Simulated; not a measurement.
# How the atoms sit in Mg₂Sn

Mg₂Sn (space group Fm3̄m, No. 225), with a = 6.749 Å. This is the relaxed structure, by PBEsol.

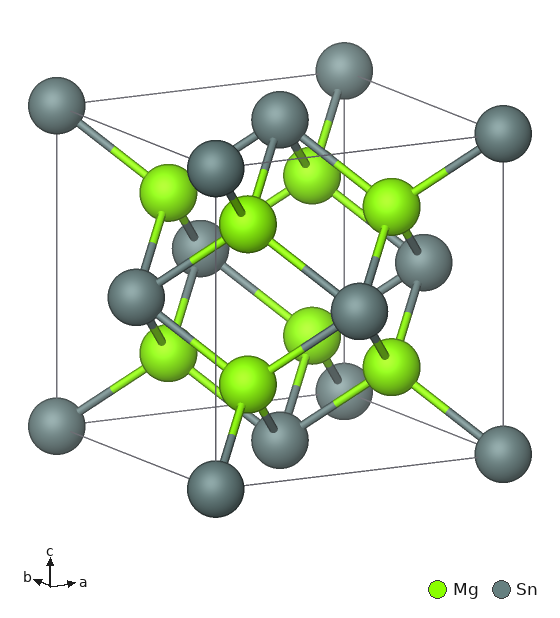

The picture shows more atoms than one cell owns: a corner is shared by eight cells, an edge by four and a face by two. That gives:

| element | place | drawn | share of each | atoms |
| --- | --- | --- | --- | --- |
| Mg | inside | 8 | 1 | 8 |
| Sn | at a corner | 8 | 1/8 | 1 |
| Sn | on a face | 6 | 1/2 | 3 |

So the cell holds 8 Mg and 4 Sn, which is four formula units of Mg₂Sn.

Its volume is 307.35 Å³ and the atoms in it weigh 669.28 u, so the density is 669.28 × 1.6605 / 307.35 = 3.62 g/cm³.

Cost of the run (cell relaxation, PBEsol, Mg2Sn, 3 atoms, k-mesh 14×14×14, cutoff 1142.9 eV): 11 s of wall time on 8 threads of Arm Neoverse V2, shared host.
